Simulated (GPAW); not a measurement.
# Near-edge structure at the Na K edge of NaHCO2 (C2/c), part 2 of 3

What does one-electron theory with a core hole give for the Na K edge of NaHCO2 (C2/c)?

GPAW 26.7.0; X-ray absorption from dipole matrix elements to empty bands, plane-wave PAW LDA.

So far. Step 2 (Ground state of the crystal): The mesh shows a gap of 4.76 eV, so the hole is first treated in a charged cell, without the excited electron. Step 3 (Spectrum without a core hole, Na atom 1): Main maxima below 24 eV (height): 0.4 eV (0.17), 4.8 eV (0.90) and 10.7 eV (1.84). A K edge sees empty p states on the absorber.

### 5. Spectrum with FCH, Na atom 1

The holes are 4.7 Å apart. In GPAW the data set carries the hole's charge, so charge=0 means a charged cell and charge=-1 a neutral one. The excited electron is left out and a uniform background balances the charge. After the field has converged, empty bands are computed with the density fixed and the dipole matrix elements are summed.

The input, xas.py:

```python
import numpy as np
from ase import Atoms
from ase.parallel import parprint, paropen
from gpaw import GPAW, PW, FermiDirac, Mixer, MixerDif, setup_paths
from gpaw.test import gen
setup_paths.insert(0, '.')
gen('Na', name='fch1s', xcname='LDA', corehole=(1, 0, 1), write_xml=True)
from gpaw.mpi import world
world.barrier()

atoms = Atoms('Na2O4C2H2',
    cell=[[3.151267, -3.453993, 0],
     [3.151267, 3.453993, 0],
     [-2.75556, 0, 5.592587]],
    scaled_positions=[[0.862528, 0.137472, 0.25],
     [0.137472, 0.862528, 0.75],
     [0.054496, 0.670375, 0.31969],
     [0.329625, 0.945504, 0.18031],
     [0.670375, 0.054496, 0.81969],
     [0.945504, 0.329625, 0.68031],
     [0.276578, 0.723422, 0.25],
     [0.723422, 0.276578, 0.75],
     [0.437704, 0.562296, 0.25],
     [0.562296, 0.437704, 0.75]],
    pbc=True)
atoms.calc = calc = GPAW(legacy_gpaw=True, mode=PW(500, force_complex_dtype=True), xc='LDA', setups={0: 'fch1s'},
    kpts={'size': (4, 4, 3), 'gamma': True}, occupations=FermiDirac(0.02),
    charge=0, mixer=Mixer(0.1, 5, 50), maxiter=150,
    convergence={'density': 0.0001, 'eigenstates': 1e-6}, txt='scf.txt')
energy = atoms.get_potential_energy() + calc.get_reference_energy()
ef = calc.get_fermi_level()
out = dict(energy=energy, fermi=ef, forces=atoms.get_forces().tolist())
parprint(f'all-electron energy {energy:.4f} eV, Fermi level {ef:.4f} eV')
ev = np.array([[calc.get_eigenvalues(k, s) for k in range(len(calc.get_ibz_k_points()))] for s in range(calc.get_number_of_spins())])
out['homo'], out['lumo'], out['counts'] = ev[ev < ef].max(), ev[ev > ef].min(), sorted(set((ev < ef).sum((0, 2)).tolist()))
out['filled'] = (ev[:, 0] < ef).sum(1).tolist()

from ase.units import Ha
from gpaw.xas import dipole_matrix_elements
nb = int(calc.get_number_of_electrons() / 2) + 75
top, nb = nb, nb + 8 + nb // 12
nscf = calc.fixed_density(kpts={'size': (5, 5, 4), 'gamma': True}, nbands=nb,
    convergence={'bands': top, 'eigenstates': 5e-3}, maxiter=60, txt='nscf.txt')
cell = atoms.cell.array
ops = [cell.T @ U.T @ np.linalg.inv(cell.T) for U in nscf.wfs.kd.symmetry.op_scc]
filled = [24]  # bands filled in the ground state, by spin
E = np.arange(-6, 34, 0.1)
fwhm = np.interp(E, [4, 25], [0.9, 3.5])
Y, X, zero, highest = 0, 0, 1e9, 1e9
for spin in range(nscf.get_number_of_spins()):
    wfs = nscf.wfs
    mine = wfs.bd.get_slice()  # this rank's bands
    A = dipole_matrix_elements(wfs.setups[0])
    eps = np.zeros((wfs.kd.nibzkpts, nb))
    d = np.zeros((3, A.shape[1], wfs.kd.nibzkpts, nb), complex)
    for kpt in wfs.kpt_u:
        if kpt.s == spin and 0 in kpt.P_ani:
            eps[kpt.k, mine] = kpt.eps_n * Ha
            d[:, :, kpt.k, mine] = (kpt.weight * wfs.nspins / 2) ** 0.5 * np.inner(A, kpt.P_ani[0])
    world.sum(eps)
    world.sum(d)
    T = np.einsum('amkn,bmkn->abkn', d, d.conj()).real
    T = sum(np.einsum('ai,ijkn,bj->abkn', R, T, R) for R in ops) / len(ops)
    empty = np.ones_like(eps, bool) & (np.arange(nb) >= filled[spin])
    zero, highest = min(zero, eps[empty].min()), min(highest, eps[:, top - 1].min())
    lines = [(eps, T, empty)] if spin == 0 else lines + [(eps, T, empty)]
for eps, T, empty in lines:
    f = np.einsum('aakn->akn', T).reshape(3, -1)
    x = eps.ravel() - zero
    w = np.interp(x, E, fwhm) / 2.35482
    g = np.exp(-0.5 * ((E[:, None] - x) / w) ** 2) / (w * (2 * np.pi) ** 0.5)
    Y = Y + (f * empty.ravel()) @ g.T
    X = X + (f * ~empty.ravel()) @ g.T
out.update(E=E.round(2).tolist(), xas=Y.tolist(), xes=X.tolist(), zero=zero, valid=highest - zero, nk=len(eps), nb=nb)
for i in range(0, len(E), 10):
    parprint(f'{E[i]:7.2f}', *(f'{v:10.3e}' for v in Y[:, i]))
import json
with paropen('out.json', 'w') as f:
    json.dump(out, f)
```

Started as:

```sh
$ OMP_NUM_THREADS=1 mpirun -n 4 gpaw python xas.py
```

Numbers of over 12 decimals in the logs are rounded to 6 here.

Output:

```text
Input parameters:
  convergence: {density: 0.0001,
                eigenstates: 1e-06}
  kpts: {gamma: True,
         size: (4, 4, 3)}
  maxiter: 150
  mixer: {backend: pulay,
          beta: 0.1,
          method: separate,
          nmaxold: 5,
          weight: 50}
  mode: {ecut: 500.0,
         force_complex_dtype: True,
         name: pw}
  occupations: {fixmagmom: False,
                name: fermi-dirac,
                width: 0.02}
  setups: {0: fch1s}

Initialize ...

[... PAW data sets ...]

Reference energy: -17887.203875  # eV

Spin-paired calculation

[... convergence settings ...]
Symmetries present (total): 1
  [... symmetry matrices ...]

48 k-points: 4 x 4 x 3 Monkhorst-Pack grid + [1/8,1/8,0.000000]
26 k-points in the irreducible part of the Brillouin zone
       k-points in crystal coordinates                weights
   0:     0.00000000    0.00000000    0.00000000          1/48
   1:     0.00000000    0.00000000    0.33333333          2/48
   2:     0.00000000    0.25000000   -0.33333333          2/48
   3:     0.00000000    0.25000000    0.00000000          2/48
   4:     0.00000000    0.25000000    0.33333333          2/48
   5:     0.00000000    0.50000000    0.00000000          1/48
   6:     0.00000000    0.50000000    0.33333333          2/48
   7:     0.25000000   -0.25000000   -0.33333333          2/48
   8:     0.25000000   -0.25000000    0.00000000          2/48
   9:     0.25000000   -0.25000000    0.33333333          2/48
          ...
  25:     0.50000000    0.50000000    0.33333333          2/48

Wave functions: Plane wave expansion
  Cutoff energy: 500.000 eV
  Number of coefficients (min, max): 3072, 3118
  Pulay-stress correction: 0.000000 eV/Ang^3 (de/decut=0.000000)
  Using FFTW library
  Wavefunction extrapolation:
    Improved wavefunction reuse through dual PAW basis

Occupation numbers: Fermi-Dirac:
  width: 0.0200  # eV

Eigensolver
   Davidson(niter=2)

Densities:
  Coarse grid: 25*25*35 grid
  Fine grid: 50*50*70 grid
  Total Charge: 1.000000

Density mixing:
  Method: separate
  Backend: pulay
  Linear mixing parameter: 0.1
  old densities: 5
  Width of damping distribution: 1.1
  Damping of long wavelength oscillations: 50

[... Hamiltonian set-up ...]
Number of atoms: 10
Number of atomic orbitals: 40
Number of bands in calculation: 33
Number of valence electrons: 48
Bands to converge: occupied

... initialized

Initializing position-dependent things.

Density initialized from atomic densities
Creating initial wave functions:
  33 bands from LCAO basis set

             Na

           H
       O  C   O
            O   C  O
               H

             Na

Atomic positions and initial magnetic moments

Positions:
   0 Na     2.462377   -2.504338    1.398147    ( 0.0000,  0.0000,  0.0000)
   1 Na     1.084597    2.504338    4.194440    ( 0.0000,  0.0000,  0.0000)
   2 O      1.403337    2.127242    1.787894    ( 0.0000,  0.0000,  0.0000)
   3 O      3.521417    2.127242    1.008399    ( 0.0000,  0.0000,  0.0000)
   4 O      0.025557   -2.127242    4.584188    ( 0.0000,  0.0000,  0.0000)
   5 O      2.143637   -2.127242    3.804693    ( 0.0000,  0.0000,  0.0000)
   6 C      2.462377    1.543396    1.398147    ( 0.0000,  0.0000,  0.0000)
   7 C      1.084597   -1.543396    4.194440    ( 0.0000,  0.0000,  0.0000)
   8 H      2.462377    0.430340    1.398147    ( 0.0000,  0.0000,  0.0000)
   9 H      1.084597   -0.430340    4.194440    ( 0.0000,  0.0000,  0.0000)

Unit cell:
           periodic     x           y           z      points  spacing
  1. axis:    yes    3.151267   -3.453993    0.000000    25     0.1750
  2. axis:    yes    3.151267    3.453993    0.000000    25     0.1750
  3. axis:    yes   -2.755560    0.000000    5.592587    35     0.1598

  Lengths:   4.675527   4.675527   6.234592
  Angles:  107.330938 107.330938  95.248179

Effective grid spacing dv^(1/3) = 0.1772

iter:   1   -77.678620
iter:   2   -76.604225   -1.04  -0.97
iter:   3   -75.207500   -1.18  -1.05
iter:   4   -74.998402   -2.11  -1.33
iter:   5   -74.963488   -2.09  -1.56
iter:   6   -74.935106   -2.74  -2.12
iter:   7   -74.931075   -3.43  -2.35
iter:   8   -74.930900c  -4.16  -2.74
iter:   9   -74.929907c  -4.13  -2.84
iter:  10   -74.929868c  -5.64  -3.37
iter:  11   -74.929859c  -6.55c -3.57
iter:  12   -74.929852c  -5.94  -3.67
iter:  13   -74.929848c  -6.59c -3.74
iter:  14   -74.929847c  -6.61c -3.88
iter:  15   -74.929848c  -7.22c -3.97
iter:  16   -74.929848c  -7.78c -4.07c

Converged after 16 iterations.

Dipole moment: (0.468207, -1.573487, -0.950257) |e|*Ang

Energy contributions relative to reference atoms: (reference = -17887.203875)

Kinetic:        +29.618198
Potential:      -47.767940
External:        +0.000000
XC:             -56.875531
Entropy (-ST):   -0.000000
Local:           +0.095425
SIC:             +0.000000
--------------------------
Free energy:    -74.929848
Extrapolated:   -74.929848

Showing only first 2 kpts
 Kpt  Band  Eigenvalues  Occupancy
  0    22     -0.67537    2.00000
  0    23     -0.60326    2.00000
  0    24      4.25036    0.00000
  0    25      4.46394    0.00000

  1    22     -0.71400    2.00000
  1    23     -0.62384    2.00000
  1    24      4.29049    0.00000
[...]
Fermi level: 0.61963

Gap: 4.383 eV
Transition (v -> c):
  (s=0, k=24, n=23, [0.50, 0.50, 0.00]) -> (s=0, k=23, n=24, [0.50, 0.25, 0.33])
Direct/indirect transitions are different
Direct gap: 4.408 eV
Transition at: (s=0, k=24, n=23, [0.50, 0.50, 0.00])

Forces in eV/Ang:
  0 Na    0.00000    0.03506   -0.00000
  1 Na    0.00000    0.01793   -0.00000
  2 O     0.14816    0.27343   -0.66493
  3 O    -0.14816    0.27343    0.66473
  4 O     0.38371   -0.09253    0.83848
  5 O    -0.38371   -0.09253   -0.83831
  6 C    -0.00000   -0.13345    0.00000
  7 C     0.00000   -0.44217   -0.00000
  8 H     0.00000   -0.09481    0.00000
  9 H    -0.00000    0.26248   -0.00000
Scalar-relativistic atomic LDA calculation for Na (Sodium, Z=11)
Core hole in 1s state (1s occupation: 1.0)
450 radial gridpoints.
|------------------------------------------------|
|------------------------------------------------|
[... the atom generator's iteration count ...]

Energy contributions:
-------------------------
Kinetic:     +121.598735
XC:           -10.904363
Potential:   -232.518379
-------------------------
Total:       -121.824006

state      eigenvalue         ekin         rmax
-----------------------------------------------
1s^1.0 :   -41.898740    58.420191        0.092
2s^2.0 :    -3.051968     8.014323        0.573
2p^6.0 :    -2.078988     7.713186        0.480
3s^1.0 :    -0.412699     0.870779        2.410
3p^0.0 :    -0.267113     0.628259        2.891
-----------------------------------------------
(units: Bohr and Hartree)

Generating PAW setup
Kinetic energy of the core from tauc = 74.568592
Cutoffs:
rc(s)=2.270
rc(p)=2.300
rc(d)=2.340
rc(vbar)=2.330
rc(comp)=2.230
rc(nct)=2.340

Kinetic energy of the core states: 74.448837
Charge: 1.0
Core electrons: 3.0
Valence electrons: 7.0
Pseudo-core charge: 0.075315
Shape function alpha=2.011
Pseudo-electron charge 1.446913
state    eigenvalue         norm
--------------------------------
3s(1) :    -0.412699     1.033249
*s    :     0.587301
2p(6) :    -2.078988     0.056391
3p(0) :    -0.267113     0.997619
*d    :     0.000000
--------------------------------

Diagonalizing with gridspacing h=0.050

state   all-electron     PAW
-------------------------------
3s:      -0.412699    -0.412767
2p:      -2.078988    -2.079210
*d:                   -0.106617
*f:                   -0.023408
-------------------------------
all-electron energy -17962.1337 eV, Fermi level 0.6196 eV
[...]
31.00  5.331e-06  6.213e-06  6.524e-06
  32.00  5.787e-06  5.951e-06  6.669e-06
  33.00  6.039e-06  6.036e-06  6.900e-06
```

Run time: 46 s. Hardware: 4 MPI ranks of Intel Xeon Platinum 8488C (Sapphire Rapids), shared host; peak memory 0.38 GiB.

The Na K spectrum, Na atom 1, full core hole (charged cell) (energy from the lowest empty level; intensity scaled to a mean of 1 over the first 20 eV; polarised curves are means over the symmetry-equivalent atoms):

```csv
E (eV),isotropic,ε ∥ x,ε ∥ y,ε ∥ z
-2.0,0.00,0.00,0.00,0.00
-0.5,0.04,0.02,0.06,0.05
1.0,0.29,0.19,0.27,0.40
2.5,1.31,1.43,1.72,0.79
4.0,2.18,3.03,1.35,2.16
5.5,1.23,1.19,0.83,1.66
7.0,1.61,0.88,2.54,1.42
8.5,1.70,1.89,1.92,1.29
10.0,1.32,1.34,1.19,1.44
11.5,0.88,0.60,0.72,1.30
13.0,0.72,0.77,0.51,0.89
14.5,0.63,0.79,0.39,0.70
16.0,0.53,0.66,0.37,0.54
17.5,0.44,0.53,0.33,0.45
19.0,0.45,0.57,0.36,0.43
20.5,0.48,0.55,0.45,0.43
22.0,0.48,0.50,0.56,0.39
23.5,0.46,0.48,0.56,0.36
25.0,0.47,0.46,0.57,0.37
26.5,0.49,0.43,0.63,0.41
28.0,0.52,0.39,0.67,0.49
29.5,0.52,0.40,0.62,0.54
31.0,0.52,0.46,0.53,0.56
```

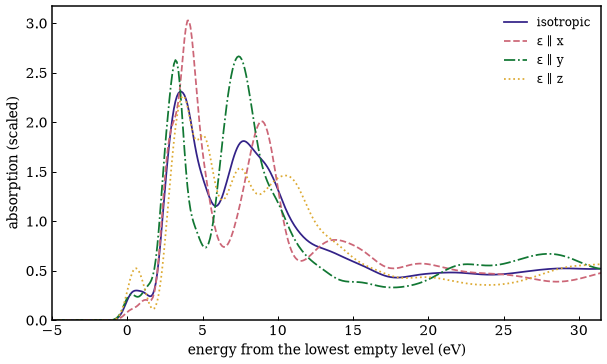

The Na K edge, Na atom 1, full core hole (charged cell): main maxima at 0.6, 3.6 and 7.7 eV.

Main maxima below 24 eV (height): 0.6 eV (0.30), 3.6 eV (2.31) and 7.7 eV (1.81). 

The hole costs E(hole) − E(ground) = 1073.30 eV, and the lowest empty level of the hole cell on the spectrum's mesh lies at 4.10 eV, which puts the zero at 1077.39 eV. One term is added: -11.92 eV, since the hole is spin-paired here and a spin-polarised one costs that much less in the free atom (computed apart). The photon energy is then 1065.47 eV. The tabulated edge of the element is 1070.8 eV. The functional and the charged cell's background leave an error in such absolute values: in the free atom LDA prices this hole 5.9 eV below PBE (computed apart), and PBE is itself good to a few eV.

### 6. Spectrum with XCH, Na atom 1

The holes are 4.7 Å apart. In GPAW the data set carries the hole's charge, so charge=0 means a charged cell and charge=-1 a neutral one. The excited electron is kept in the cell, where it fills the lowest empty states and screens the hole. After the field has converged, empty bands are computed with the density fixed and the dipole matrix elements are summed.

Changed against the first core-hole run: core hole to XCH, with the smearing that suits a partly filled band.

Edit xas.py of step 5 so:

```diff
@@ -26,4 +26,4 @@
 atoms.calc = calc = GPAW(legacy_gpaw=True, mode=PW(500, force_complex_dtype=True), xc='LDA', setups={0: 'fch1s'},
-    kpts={'size': (4, 4, 3), 'gamma': True}, occupations=FermiDirac(0.02),
-    charge=0, mixer=Mixer(0.1, 5, 50), maxiter=150,
+    kpts={'size': (4, 4, 3), 'gamma': True}, occupations=FermiDirac(0.04),
+    charge=-1, mixer=Mixer(0.1, 5, 50), maxiter=150,
     convergence={'density': 0.0001, 'eigenstates': 1e-6}, txt='scf.txt')
```

Output:

```text
Input parameters:
  charge: -1
  convergence: {density: 0.0001,
                eigenstates: 1e-06}
  kpts: {gamma: True,
         size: (4, 4, 3)}
  maxiter: 150
  mixer: {backend: pulay,
          beta: 0.1,
          method: separate,
          nmaxold: 5,
          weight: 50}
  mode: {ecut: 500.0,
         force_complex_dtype: True,
         name: pw}
  occupations: {fixmagmom: False,
[...]
*d    :     0.000000
--------------------------------

Diagonalizing with gridspacing h=0.050

state   all-electron     PAW
-------------------------------
3s:      -0.412699    -0.412767
2p:      -2.078988    -2.079210
*d:                   -0.106617
*f:                   -0.023408
-------------------------------
all-electron energy -17957.9010 eV, Fermi level 4.3243 eV
[...]
32.00  5.837e-06  5.887e-06  6.768e-06
  33.00  6.016e-06  6.046e-06  6.984e-06
[key lines of the parts left out:]
Converged after 15 iterations.
Dipole moment: (0.292286, -1.451472, -0.593214) |e|*Ang
Free energy:    -70.716615
Fermi level: 4.32432
```

The job ended after 46 s (4 MPI ranks; peak memory 0.39 GiB).

```csv
E (eV),first run,this run
-2.0,0.00,0.00
-1.0,0.00,0.00
0.0,0.20,0.24
1.0,0.29,0.30
2.0,0.48,0.71
3.0,2.04,2.00
4.0,2.18,1.97
5.0,1.44,1.38
6.0,1.16,1.16
7.0,1.61,1.61
8.0,1.79,1.79
9.0,1.61,1.64
10.0,1.32,1.32
11.0,0.98,0.97
12.0,0.80,0.83
13.0,0.72,0.75
14.0,0.66,0.68
15.0,0.59,0.59
16.0,0.53,0.51
17.0,0.46,0.45
18.0,0.43,0.44
19.0,0.45,0.47
20.0,0.47,0.48
21.0,0.48,0.48
22.0,0.48,0.48
23.0,0.47,0.47
24.0,0.46,0.46
25.0,0.47,0.48
26.0,0.48,0.50
27.0,0.50,0.52
28.0,0.52,0.53
29.0,0.52,0.53
30.0,0.52,0.52
31.0,0.52,0.52
```

The scaled spectrum changes by 6 % r.m.s. The highest intensity below 16 eV goes from 3.6 eV (2.31) to 3.4 eV (2.12).

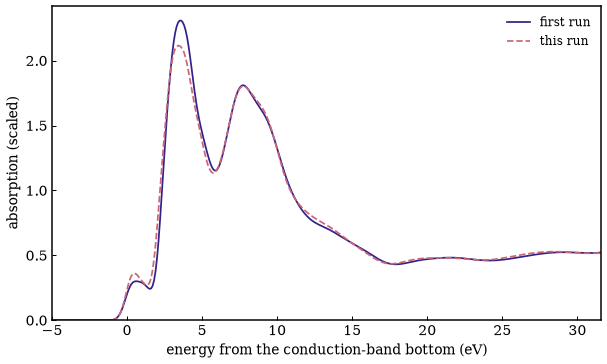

The effect of the change (core hole to XCH).

The photon energy of the zero moves by +0.14 eV.

### 7. Spectrum with HCH, Na atom 1

The holes are 4.7 Å apart. The data set carries half a charge, which charge=0 leaves uncompensated but for the background. Half a hole is Slater's transition state, a compromise that weakens the attraction. After the field has converged, empty bands are computed with the density fixed and the dipole matrix elements are summed.

Changed against the first core-hole run: core hole from full to half.

Edit xas.py of step 6 so:

```diff
@@ -6,3 +6,3 @@
 setup_paths.insert(0, '.')
-gen('Na', name='fch1s', xcname='LDA', corehole=(1, 0, 1), write_xml=True)
+gen('Na', name='hch1s', xcname='LDA', corehole=(1, 0, 0.5), write_xml=True)
 from gpaw.mpi import world
@@ -25,5 +25,5 @@
     pbc=True)
-atoms.calc = calc = GPAW(legacy_gpaw=True, mode=PW(500, force_complex_dtype=True), xc='LDA', setups={0: 'fch1s'},
-    kpts={'size': (4, 4, 3), 'gamma': True}, occupations=FermiDirac(0.04),
-    charge=-1, mixer=Mixer(0.1, 5, 50), maxiter=150,
+atoms.calc = calc = GPAW(legacy_gpaw=True, mode=PW(500, force_complex_dtype=True), xc='LDA', setups={0: 'hch1s'},
+    kpts={'size': (4, 4, 3), 'gamma': True}, occupations=FermiDirac(0.02),
+    charge=0, mixer=Mixer(0.1, 5, 50), maxiter=150,
     convergence={'density': 0.0001, 'eigenstates': 1e-6}, txt='scf.txt')
```

Output:

```text
Input parameters:
  convergence: {density: 0.0001,
                eigenstates: 1e-06}
  kpts: {gamma: True,
         size: (4, 4, 3)}
  maxiter: 150
  mixer: {backend: pulay,
          beta: 0.1,
          method: separate,
          nmaxold: 5,
          weight: 50}
  mode: {ecut: 500.0,
         force_complex_dtype: True,
         name: pw}
  occupations: {fixmagmom: False,
                name: fermi-dirac,
[...]
*d    :     0.000000
--------------------------------

Diagonalizing with gridspacing h=0.050

state   all-electron     PAW
-------------------------------
3s:      -0.241617    -0.241654
2p:      -1.532724    -1.532972
*d:                   -0.027516
*f:                    0.022670
-------------------------------
all-electron energy -18511.9878 eV, Fermi level 0.1383 eV
[...]
32.00  6.087e-06  6.759e-06  6.945e-06
  33.00  6.666e-06  6.575e-06  7.238e-06
[key lines of the parts left out:]
Converged after 15 iterations.
Dipole moment: (0.246386, -0.770490, -0.500055) |e|*Ang
Free energy:    -68.895313
Fermi level: 0.13830
```

Wall time 45 s (4 MPI ranks); peak memory 0.39 GiB.

```csv
E (eV),first run,this run
-2.0,0.00,0.00
-1.0,0.00,0.00
0.0,0.20,0.13
1.0,0.29,0.13
2.0,0.48,0.28
3.0,2.04,0.76
4.0,2.18,1.28
5.0,1.44,1.28
6.0,1.16,1.16
7.0,1.61,1.21
8.0,1.79,1.57
9.0,1.61,1.82
10.0,1.32,1.85
11.0,0.98,1.56
12.0,0.80,1.25
13.0,0.72,1.09
14.0,0.66,0.98
15.0,0.59,0.85
16.0,0.53,0.74
17.0,0.46,0.64
18.0,0.43,0.56
19.0,0.45,0.55
20.0,0.47,0.55
21.0,0.48,0.55
22.0,0.48,0.54
23.0,0.47,0.52
24.0,0.46,0.50
25.0,0.47,0.50
26.0,0.48,0.53
27.0,0.50,0.57
28.0,0.52,0.58
29.0,0.52,0.59
30.0,0.52,0.58
31.0,0.52,0.56
```

Against the first run the r.m.s. difference is 38 %. Another feature, at 9.7 eV (1.86), becomes the highest below 16 eV; the one at 3.6 eV (2.31) is now at 4.5 eV (1.35).

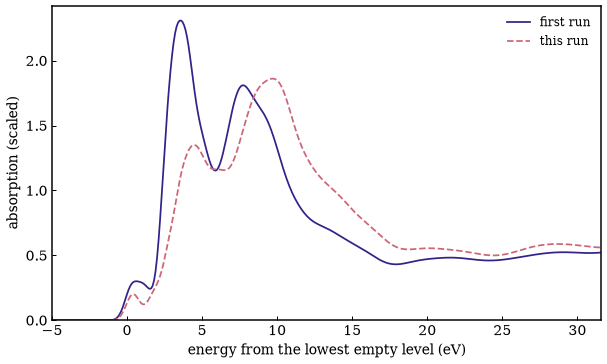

The effect of the change (core hole from full to half).

[end of part 2 of 3]

[Banner, clock and machine lines of the logs are left out without a mark of their own.]

[Logs are printed without paths, hosts, clocks, repeated set-up lines and the standing remarks that a program may print on its own settings, such as how far it seeks lower states.]

[Hosts, paths, dates, database ids (printed as entryN), source tags and the programs' standing remarks are cut or masked in the printed files.]

[Lists of maxima count a maximum above −3 eV only where it reaches 4 % of the highest in the window and stands out from its surroundings by 2 % of it (1.5 % where it reaches 55 %); shoulders and weaker maxima are passed over, and of the rest the first, up to two pre-edge ones and the few strongest are named.]
